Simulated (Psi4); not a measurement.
**SiO (SMILES O=[Si]) at wB97X/def2-TZVPPD**

Aim: the vertical singlet–triplet gap of SiO at wB97X/def2-TZVPPD, from 2 runs. Input form: a Python script.

Program for the calculation: Psi4 1.11.

1 further run of the same task is left out (it didn't finish).

**What is known from experiment.**

The adiabatic ionisation energy of gaseous SiO is estimated as $11.59 \pm 0.01$ eV from 1+1 REMPI of a laser-ablated plume in a Paul trap, allowing for a lowering of the threshold by the trap field of at most about 17 meV [1]. An earlier photoelectron value, quoted in the same work, is $11.61 \pm 0.01$ eV [1]. The two agree within their uncertainties, though the photoelectron value is reported to disagree with an earlier fit to a Rydberg series [1].

The $A\,^1\Pi \leftarrow X\,^1\Sigma^+$ absorption of SiO in solid neon is a vibrational progression that starts at about 235 nm at 6 K [2] and extends to shorter wavelengths. A very weak progression from laser-vaporised $\mathrm{Mg_2SiO_4}$, also in neon, originates at 234 nm at 6.3 K [3]. In the gas, REMPI places the (5,0) band at 213.977 nm and the (6,0) band at 210.47 nm [1]. These are origins and single vibronic bands, not vertical excitation energies.

The Si–O stretching fundamental in solid neon lies at 1228 $\mathrm{cm^{-1}}$ at 6.3 K [3]; a second study, at 6.5 K, finds 1228.5 $\mathrm{cm^{-1}}$ in one experiment and 1228.0 $\mathrm{cm^{-1}}$ in the others [4]. Anharmonicity puts the harmonic wavenumber of the free molecule roughly 12 $\mathrm{cm^{-1}}$ above its fundamental.

Sources

[1] "IP determination and 1+1 REMPI spectrum of SiO at 210-220 nm with implications for SiO$^{+}$ ion trap loading" (2017, arXiv:1710.08905)
[2] "Formation of silicon oxide grains at low temperature" (2013, arXiv:1312.5517)
[3] "Cold condensation of dust in the ISM" (2015, arXiv:1502.00388)
[4] "Separate silicate and carbonaceous solids formed from mixed atomic and molecular species diffusing in neon ice" (2020, arXiv:2002.10728)

The runs below aren't set against these values.

**1. The structure to begin with**

The species is SiO (2 atoms), meant as a singlet with charge 0. As SMILES, `O=[Si]`. Geometry: relaxed at PBE0-D4/def2-TZVP.

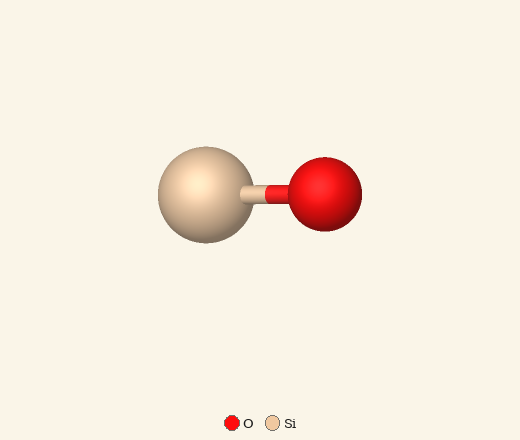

The structure, seen from a chosen angle (oxygen red, silicon light orange).

**2. Energy and forces at wB97X/def2-TZVPPD**

calc.py reads:

```python
import psi4

psi4.set_memory('1600 MB')
psi4.set_num_threads(1)
psi4.core.set_output_file('output.dat', False)

m = psi4.geometry("""
O
Si 1 1.508728
units angstrom
symmetry c1
no_reorient
no_com
""")

options = {'basis': 'def2-TZVPPD', 'reference': 'rks', 'puream': True, 'e_convergence': 1e-09, 'd_convergence': 1e-08, 'scf_type': 'pk', 'dft_radial_points': 99, 'dft_spherical_points': 590}
psi4.set_options(options)

result = psi4.gradient("wb97x")
print('gradient / Eh bohr^-1')
print(result.np.round(6))
```

Command:

```
python calc.py
```

output.dat, cut to the lines that bear on the results:

```text
[...]
  Running in c1 symmetry.
[...]
  Nuclear repulsion =   39.283321841339195
[...]
  Multiplicity = 1
[...]
  Nalpha       = 11
  Nbeta        = 11
[...]
    Number of basis functions: 88
[...]
   @RKS iter   1:  -364.49407908098294   -5.90974e-01   9.19328e-03 ADIIS/DIIS
[...]
   @RKS iter  11:  -364.73543585687804   -5.34328e-12   3.83908e-09 DIIS
[...]
    Orbital Energies [Eh]
    ---------------------
    Doubly Occupied:
       1A    -66.154259     2A    -19.178432     3A     -5.413992
       4A     -3.771494     5A     -3.771494     6A     -3.763513
       7A     -1.065791     8A     -0.548060     9A     -0.439801
      10A     -0.439801    11A     -0.412806
[...]
  @RKS Final Energy:  -364.73543585687804
   => Energetics <=
    Nuclear Repulsion Energy =             39.2833218413391947
    One-Electron Energy =                -583.2061056989698500
    Two-Electron Energy =                 201.1667733992845797
    DFT Exchange-Correlation Energy =     -21.9794253985319692
    Empirical Dispersion Energy =           0.0000000000000000
    VV10 Nonlocal Energy =                  0.0000000000000000
    Total Energy =                       -364.7354358568780412
[...]
 Multipole Moments:
 ------------------------------------------------------------------------------------
     Multipole            Electronic (a.u.)      Nuclear  (a.u.)        Total (a.u.)
 ------------------------------------------------------------------------------------
 L = 1.  Multiply by 2.5417464519 to convert [e a0] to [Debye]
 Dipole X            :          0.0000000            0.0000000            0.0000000
 Dipole Y            :          0.0000000            0.0000000            0.0000000
 Dipole Z            :          1.2722515            0.0073522            1.2796037
 Magnitude           :                                                    1.2796037
[...]
  -Total Gradient:
     Atom            X                  Y                   Z
    ------   -----------------  -----------------  -----------------
       1       -0.000000000006    -0.000000000047    -0.005830994635
       2        0.000000000007     0.000000000047     0.005560252814
[...]
```

On the terminal:

```text
gradient / Eh bohr^-1
[[-0.       -0.       -0.005831]
 [ 0.        0.        0.00556 ]]
```

It took 13 s on 1 thread of AMD EPYC 7R43 (Zen 3), shared host; peak memory 0.64 GiB.

**3. The triplet: the energy at U-wB97X/def2-TZVPPD**

run.py reads:

```python
import psi4

psi4.set_memory(1600000000)
psi4.set_num_threads(1)
psi4.set_output_file('osi.out', False)

geom = psi4.geometry("""
0 3
O     -0.640700     0.231500    -0.324000
Si     0.640700    -0.231500     0.324000
symmetry c1
no_reorient
no_com
""")

psi4.set_options({
    'basis': 'def2-TZVPPD',
    'reference': 'uks',
    'puream': True,
    'e_convergence': 1e-09,
    'd_convergence': 1e-08,
    'scf_type': 'pk',
    'dft_radial_points': 99,
    'dft_spherical_points': 590,
    'maxiter': 200,
})

e_tot, wfn = psi4.energy("WB97X", molecule=geom, return_wfn=True)
print('E =', round(e_tot, 9))
```

Command:

```
python run.py
```

osi.out, cut to the lines that bear on the results:

```text
[...]
  Running in c1 symmetry.
[...]
  Nuclear repulsion =   39.283332351226669
[...]
  Multiplicity = 3
[...]
  Nalpha       = 12
  Nbeta        = 10
[...]
    Number of basis functions: 88
[...]
   @UKS iter   1:  -364.30524358243872   -4.02138e-01   9.35199e-03 DIIS/ADIIS
[...]
   @UKS iter  15:  -364.58061804470134   -8.92442e-12   4.65480e-09 DIIS
[...]
   @S^2 Observed:                2.009086772E+00
[...]
    Orbital Energies [Eh]
    ---------------------
    Alpha Occupied:
       1A    -66.185098     2A    -19.217243     3A     -5.442391
       4A     -3.800814     5A     -3.799066     6A     -3.795559
       7A     -1.114120     8A     -0.606057     9A     -0.485285
      10A     -0.477334    11A     -0.473232    12A     -0.259852
    Alpha Virtual:
      13A     -0.017916    14A      0.063113    15A      0.073661
      16A      0.133561    17A      0.142743    18A      0.143886
      19A      0.144550    20A      0.145597    21A      0.180596
      22A      0.182486    23A      0.217763    24A      0.297451
      25A      0.335605    26A      0.336206    27A      0.342179
[...]
  @UKS Final Energy:  -364.58061804470134
   => Energetics <=
    Nuclear Repulsion Energy =             39.2833323512266688
    One-Electron Energy =                -582.4790828251568655
    Two-Electron Energy =                 200.5885345544247969
    DFT Exchange-Correlation Energy =     -21.9734021251959994
    Empirical Dispersion Energy =           0.0000000000000000
    VV10 Nonlocal Energy =                  0.0000000000000000
    Total Energy =                       -364.5806180447013958
[...]
 Multipole Moments:
 ------------------------------------------------------------------------------------
     Multipole            Electronic (a.u.)      Nuclear  (a.u.)        Total (a.u.)
 ------------------------------------------------------------------------------------
 L = 1.  Multiply by 2.5417464519 to convert [e a0] to [Debye]
 Dipole X            :         -6.4011216            7.2644852            0.8633636
 Dipole Y            :          2.3128760           -2.6248296           -0.3119536
 Dipole Z            :         -3.2370274            3.6736276            0.4366002
 Magnitude           :                                                    1.0165291
[...]
```

Standard output:

```text
E = -364.580618045
```

Wall time 15 s (1 thread of AMD EPYC 7R43 (Zen 3), shared host); peak memory 0.64 GiB.

**4. Results**

Level: wB97X/def2-TZVPPD.

```
                                        quantity          value
                           singlet: total energy  -364.73544 Eh
                          singlet: dipole moment         3.25 D
                            singlet: HOMO energy      -11.23 eV
                            singlet: LUMO energy        0.06 eV
                          singlet: HOMO–LUMO gap       11.29 eV
               singlet: largest force on an atom     0.300 eV/Å
                           triplet: total energy  -364.58062 Eh
                          triplet: dipole moment         2.58 D
     triplet: HOMO energy (highest over α and β)       -7.07 eV
      triplet: LUMO energy (lowest over α and β)       -4.31 eV
                                   triplet: ⟨S²⟩          2.009
vertical energy of the triplet above the singlet       4.213 eV
```

At this shape the triplet lies 4.21 eV (97 kcal/mol) above the singlet. The largest force (singlet) is 0.30 eV/Å: the shape isn't a stationary point for this species at this level.
